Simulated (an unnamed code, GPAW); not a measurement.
# Energy-loss spectra of ZnH2O2 (model structure) at finite momentum

What would EELS show for ZnH2O2 (model structure) at finite q? The structure is a model built here, which may or may not match a known phase. The cell is first relaxed with the unnamed code.

Calculated with GPAW 26.7.0; DFT, LDA, plane-wave PAW (GPAW data sets), scalar-relativistic, RPA, finite momentum transfer.

### 1. Starting point

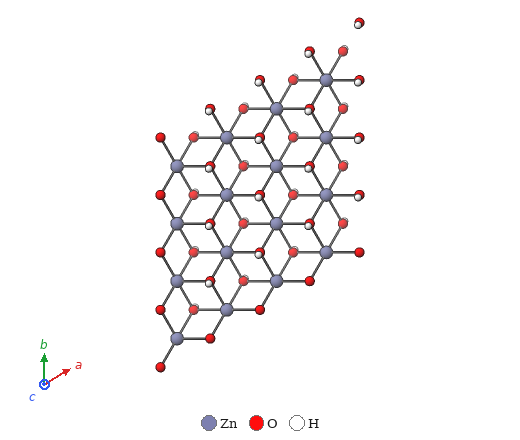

The cell as given, from above (zinc blue, oxygen red, hydrogen white). 4×4×1 cells are drawn. Some periodic images of atoms are drawn too.

The cell holds 5 atoms: 1 Zn, 2 O and 2 H. Cell: a = 2.987 Å, b = 2.987 Å, c = 31.348 Å, α = 90.0°, β = 90.0°, γ = 60.0°. All Mg replaced by Zn in a single layer of MgH2O2. Vacuum lies along c. The height across the vacuum is the one that the program set for its solve, not the one typed.

### 2. Relaxation

The structure was built or cut out here, so it is relaxed before any spectrum is computed.

This step: DFT, LDA, plane-wave PAW, default files, scalar-relativistic, relaxation (unnamed code).

input.yaml

```yaml
crystal:
  lattice:
    - [2.98731104, 0.0, 0.0]
    - [1.49365552, 2.58708725, 0.0]
    - [0.0, 0.0, 19.9770838]
  atoms:
    - { symbol: Zn, position: [0.3333, 0.3333, 0.5] }
    - { symbol: O, position: [0.0, 0.0, 0.54964773] }
    - { symbol: O, position: [0.6666, 0.6666, 0.45035227] }
    - { symbol: H, position: [0.9717, 0.9717, 0.59446009] }
    - { symbol: H, position: [0.6949, 0.6949, 0.40553991] }
  periodic: [true, true, false]
kpoints:
  mp_grid: { grid: [9, 9, 1] }
scf:
  occupations: { method: fermi_dirac, width: 0.05 }
hamiltonian:
  xc: lda
output:
  forces: true
  stress: true
relax:
  f_tol: 0.02
  max_steps: 50
  cell: {}
```

Command:

```sh
$ dft run input.yaml --threads 1 --pin off --max-ram 4096MiB --backend cpu --events-out ev --progress --plain --runs-dir out
```

Numbers of over 12 decimals in the logs are rounded to 6 here.

What it wrote:

```text
[...]
cell:  # Å, volume = 265.5184 Å³
    - [3.127361, 2.5353228910955322e-5, 0]
    - [1.563703, 2.708362, 0]
    - [0, 0, 31.348149]
  atoms:
    - { symbol: Zn, position: [0.333300, 0.333300, 0.318633] }
    - { symbol: O, position: [-3.57207153935228e-5, -3.5720715393523124e-5, 0.350894] }
    - { symbol: O, position: [0.666636, 0.666636, 0.286371] }
    - { symbol: H, position: [0.999955, 0.999955, 0.381784] }
    - { symbol: H, position: [0.666645, 0.666645, 0.255481] }
[key lines of the parts left out:]
SCF converged after 7 iterations
Free energy (F): -4388.509767 eV
Fermi energy:    -2.686839 eV
P = ½ c Tr σ = 0.0265 N/m
```

Elapsed: 58 s, on 1 thread of Arm Neoverse V1, shared host; peak memory 0.46 GiB.

With the open boundary the program solves in a cell lengthened to 31.3 Å along the normal; volumes below are of that cell.

Step by step:

```
step  energy less that of the first step (eV)  largest force component (eV/Å)  volume (Å³)
   1                                   0.0000                          3.6818       242.27
   2                                  -0.3328                          0.7070       250.01
   3                                  -0.3836                          0.0645       258.64
   4                                  -0.3847                          0.0670       261.70
   5                                  -0.3893                          0.0159       262.02
   6                                  -0.3897                          0.0009       262.03
  7*                                  -0.4282                          0.0036       262.03
   8                                  -0.4269                          0.0042       264.96
   9                                  -0.4263                          0.0006       265.52
 10*                                  -0.4307                          0.0005       265.52
```

Relaxation steps marked * repeat the geometry before them on a plane-wave basis chosen anew for their cell, so energy and pressure can jump there.

Forces are held to the 4 operations that the run works with; a distortion that breaks them can't arise in this run.

```
cell as run  before  after  change
      a (Å)   2.987  3.127  +4.7 %
      b (Å)   2.987  3.127  +4.7 %
```

The atoms that moved most (Å, along periodic axes as changes of fractional coordinates times the final cell, across vacuum about the mean position):

```
atom      dx      dy      dz  length
  H4   0.133   0.077   0.093   0.179
  H5  -0.133  -0.077  -0.093   0.179
  O2   0.000   0.000   0.020   0.020
  O3   0.000   0.000  -0.020   0.020
```

The relaxed structure:

```
Zn O H
1.0
     3.12736    0.00003    0.00000
     1.56370    2.70836    0.00000
     0.00000    0.00000   31.34815
Zn O H
1 2 2
Direct
  0.33330 0.33330 0.31863
  0.99996 0.99996 0.35089
  0.66664 0.66664 0.28637
  0.99996 0.99996 0.38178
  0.66664 0.66664 0.25548
```

The relaxation ends with a largest force component of 4.7e-4 eV/Å.

### 3. Ground state

First the ground state: is it a metal or has it a gap?

This step: DFT, LDA, plane-wave PAW (GPAW data sets), scalar-relativistic, ground state (GPAW 26.7.0).

The cell differs from the one that the last finished run ended in (c 31.348 → 19.977 Å).

gs.py

```python
from ase import Atoms
from ase.dft.bandgap import bandgap
from gpaw import GPAW, PW, FermiDirac

atoms = Atoms(['Zn', 'O', 'O', 'H', 'H'],
              cell=[[3.12736121, 0.00002535, 0.00000000],
                    [1.56370256, 2.70836158, 0.00000000],
                    [0.00000000, 0.00000000, 19.97708380]],
              scaled_positions=[[0.33330000, 0.33330000, 0.50000000],
                                [0.99996428, 0.99996428, 0.55062451],
                                [0.66663572, 0.66663572, 0.44937549],
                                [0.99995547, 0.99995547, 0.59909759],
                                [0.66664453, 0.66664453, 0.40090241]],
              pbc=[True, True, False])
atoms.calc = GPAW(mode=PW(400), xc='LDA', kpts={'size': (8, 8, 1), 'gamma': True},
                  occupations=FermiDirac(0.05), maxiter=150, txt='gs.txt')
print('energy (eV)', atoms.get_potential_energy())
print('Fermi level (eV)', atoms.calc.get_fermi_level())
print('valence electrons', atoms.calc.get_number_of_electrons())
print('gap (eV)', bandgap(atoms.calc, output=None)[0])
print('direct gap (eV)', bandgap(atoms.calc, direct=True, output=None)[0])
atoms.calc.write('gs.gpw')
```

Command:

```sh
$ OMP_NUM_THREADS=1 python gs.py
```

What it wrote:

```text
__  _  _
 | _ |_)|_||  |
 |__||  | ||/\| - 26.7.0

Versions:
  Python: 3.12.14
  ASE:    3.29.0
  Numpy:  2.5.5
  Scipy:  1.18.1
  Libxc:  7.0.0

Input parameters:
  mode=PW(ecut=400.0),
  kpts=MonkhorstPack(size=(8, 8, 1), gamma=True),
  maxiter=150,
  occupations=Occupations(name='fermi-dirac', width=0.05, fixmagmom=False),
  xc=XC(name='LDA')

Diagonalizing LCAO Hamiltonian
Converting LCAO to pw mode

[...]
|          6 |        -6.208 |     2.000 |
[...]
|         17 |         2.471 |     0.000 |
|         18 |         3.967 |     0.000 |

Gap: 1.988 eV
Transition (v -> c):
  (s=0, k=0, n=12, [0.00, 0.00, 0.00]) -> (s=0, k=0, n=13, [0.00, 0.00, 0.00])
No difference between direct/indirect transitions
vacuum-level: 1.459  # V

--- standard output ---
energy (eV) -22.494511
Fermi level (eV) -1.265671
valence electrons 26.0
gap (eV) 1.987925
direct gap (eV) 1.987925
[key lines of the parts left out:]
Converged in 10 steps
Free energy:     -22.494511
dipole moment: (14.394452, 8.310641, 0.000004)  # |e|*Ang
```

This step gave:

| Property | Result |
| --- | --- |
| energy | -22.49 eV |
| Fermi energy | -1.266 eV |
| gap on the k-mesh | 1.988 eV |
| direct gap on the mesh | 1.988 eV |
| electrons | 26 |

There is a gap, 1.99 eV on this mesh (points off the mesh can give less).

### 4. Bands for the response

At the fixed density, many empty bands are solved on the mesh of the response, since the spectrum sums over them.

This step: DFT, LDA, plane-wave PAW (GPAW data sets), scalar-relativistic, bands at fixed density (GPAW 26.7.0).

nscf.py

```python
from ase.dft.bandgap import bandgap
from gpaw import GPAW, FermiDirac

calc = GPAW('gs.gpw').fixed_density(kpts={'size': (16, 16, 1), 'gamma': True}, nbands=59, convergence={'bands': 53},
                                    occupations=FermiDirac(0.001), txt='nscf.txt')
print('gap (eV)', bandgap(calc, output=None)[0])
print('direct gap (eV)', bandgap(calc, direct=True, output=None)[0])
print('top band over the Fermi level (eV)', min(calc.get_eigenvalues(kpt=k)[52] for k in range(len(calc.get_ibz_k_points()))) - calc.get_fermi_level())
calc.write('full.gpw', mode='all')
```

Command:

```sh
$ OMP_NUM_THREADS=1 python nscf.py
```

What it wrote:

```text
Diagonalizing LCAO Hamiltonian
Converting LCAO to pw mode
convergence criteria:
- Maximum integral of absolute [eigenst]ate change: 4e-08 eV^2 / valence electron
maximum number of iterations: 150

SCF iterations
|iter     |      energy | eigst |  dens |
|iter:   1||             | +3.60 |       |
|iter:   2||             | +2.46 |       |
|iter:   3||             | +1.78 |       |
[...]
|iter:  15||             | -6.65 |       |
|iter:  16||             | -7.30 |       |
|iter:  17||             | -7.68c|       |
SCF steps: 17
  __  _  _
 | _ |_)|_||  |
 |__||  | ||/\| - 26.7.0

Versions:
  Python: 3.12.14
  ASE:    3.29.0
  Numpy:  2.5.5
  Scipy:  1.18.1
  Libxc:  7.0.0

Input parameters:
  mode=PW(ecut=400.0),
  convergence={'bands': 53},
  gpts=array([15, 15, 96]),
  kpts=MonkhorstPack(size=(16, 16, 1), gamma=True),
  maxiter=150,
  nbands=59,
  occupations=Occupations(name='fermi-dirac', width=0.001, fixmagmom=False),
  parallel={},
  xc=XC(name='LDA')

--- standard output ---
gap (eV) 1.987925
direct gap (eV) 1.987925
top band over the Fermi level (eV) 21.452495
```

### 5. Loss at finite momentum

The inverse dielectric function at finite momentum is what electrons and inelastic X-rays measure.

This step: DFT, LDA, plane-wave PAW (GPAW data sets), scalar-relativistic, RPA, finite momentum transfer (GPAW 26.7.0).

eels.py

```python
import numpy as np
from gpaw.response.df import DielectricFunction

df = DielectricFunction('full.gpw', frequencies={'type': 'nonlinear', 'domega0': 0.03, 'omega2': 8},
                        ecut=50,
                        eta=0.05,
                        nbands=53,
                        truncation='2D',
                        txt='df.txt')
for i, q_c in enumerate([[0.0625000000, 0.0000000000, 0.0000000000], [0.1250000000, 0.0000000000, 0.0000000000], [0.1875000000, 0.0000000000, 0.0000000000], [0.3750000000, 0.0000000000, 0.0000000000], [0.5000000000, 0.0000000000, 0.0000000000]]):
    df.get_eels_spectrum(xc='RPA', q_c=np.array(q_c), filename=f'eels_{i}.csv')
```

Command:

```sh
$ OMP_NUM_THREADS=1 python eels.py
```

What it wrote:

```text
Using integrator: PointIntegrator
NonLinearFrequencyDescriptor(from 0.000 to 43.870 eV, 448 points)
Nonperiodic BCs:  [False False  True]
Using integrator: PointIntegrator
NonLinearFrequencyDescriptor(from 0.000 to 43.870 eV, 448 points)
Nonperiodic BCs:  [False False  True]

Calculating chi0 body with:
    Ground state adapter containing:
    Number of spins: 1
    Number of kpoints: 256
    Number of irreducible kpoints: 73
    Number of completely occupied states: 13
    Number of partially occupied states: 13

    Linear response parametrization:
    q_c: [0.0625, 0.0, 0.0]
    Number of frequency points: 448
    Planewave cutoff: 50.0
    Number of bands: 53
    Number of planewaves: 131
    Broadening (eta): 0.05

Integrating chi0 body.

Symmetries of q_c:
    Direct symmetries (Uq -> q): 1
    Indirect symmetries (TUq -> q): 0
In total 1 allowed symmetries.

  ( 1  0  0)
  ( 0  1  0)
  ( 0  0  1)

256 groups of equivalent kpoints. 0.0% reduction.

Integral kind: spectral function
```

This step gave:

* centre of weight of the strongest loss peak in the window: 16.48 eV

The loss function −Im 1/ε(q,E) has structure finer than the step of the table below, so its rows give means over 1 eV, whole bins alone (the curve runs from 0 to 21.3 eV). Peaks (eV: height): q = 0.14 Å⁻¹ 15.5: 0.609, 17.2: 0.544, 19.1: 0.427, 20.1: 0.419; q = 0.29 Å⁻¹ 12.8: 0.266, 17.2: 0.474, 19.2: 0.428, 20.1: 0.398; q = 0.43 Å⁻¹ 10.4: 0.176, 12.7: 0.207, 17.3: 0.382, 19.0: 0.355; q = 0.87 Å⁻¹ 19.3: 0.251; q = 1.16 Å⁻¹ 14.6: 0.119, 19.3: 0.203.

The momentum lies along (0.87, -0.50, 0.00); shown as far as the bands summed reach, 21 eV; for a sheet the height is as the program scales it; sum at mesh points, not converged in k. Table of loss function −Im 1/ε(q,E) by energy loss; means over each step:

```
energy loss (eV)  q = 0.14 Å⁻¹  q = 0.29 Å⁻¹  q = 0.43 Å⁻¹  q = 0.87 Å⁻¹  q = 1.16 Å⁻¹
               1        8.3e-4        4.8e-4        3.2e-4        1.2e-4        6.9e-5
               2        0.0103       0.00499       0.00205        3.1e-4        1.8e-4
               3        0.0853        0.0391        0.0254       0.00150        5.2e-4
               4         0.166         0.109        0.0669        0.0241       0.00564
               5         0.120        0.0845        0.0735        0.0239        0.0166
               6         0.114        0.0702        0.0531        0.0394        0.0182
               7         0.157         0.104        0.0805        0.0436        0.0279
               8         0.183         0.110        0.0770        0.0498        0.0390
               9         0.236         0.152         0.115        0.0548        0.0415
              10         0.290         0.181         0.138        0.0748        0.0477
              11         0.305         0.201         0.148        0.0854        0.0589
              12         0.348         0.234         0.175        0.0901        0.0694
              13         0.314         0.235         0.191         0.119        0.0874
              14         0.318         0.217         0.172         0.121        0.0978
              15         0.433         0.271         0.195         0.122         0.106
              16         0.547         0.384         0.293         0.171         0.128
              17         0.508         0.443         0.343         0.190         0.152
              18         0.406         0.376         0.325         0.213         0.170
              19         0.387         0.375         0.329         0.233         0.193
              20         0.360         0.360         0.325         0.232         0.188
```

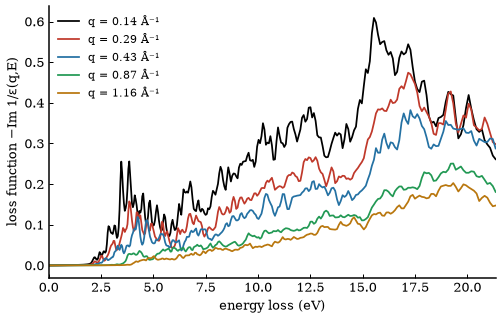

Loss function −Im 1/ε(q,E) against energy loss.

### 6. Outcome

```yaml
centre_of_weight_of_the_strongest_loss_peak_in_the_window: 16.5 eV
```

**Reading.** At q = 0.14 Å⁻¹ the loss function has distinct maxima near 10.2 eV, 12.5 eV, 15.6 eV and 20.1 eV. Heights and fine structure depend on the k-mesh and the broadening typed. The window ends at 21 eV, and stronger loss can lie above it. Excitons are missing, and the LDA gap sets the onset of loss too low as a rule.

[Machine, clock and banner lines and Python warnings are left out of the logs.]

[Logs are printed without paths, hosts, clocks, repeated set-up lines and the standing remarks that a program may print on its own settings, such as how far it seeks lower states.]

[Hosts, paths, dates, database ids (printed as entryN), source tags and the programs' standing remarks are cut or masked in the printed files.]
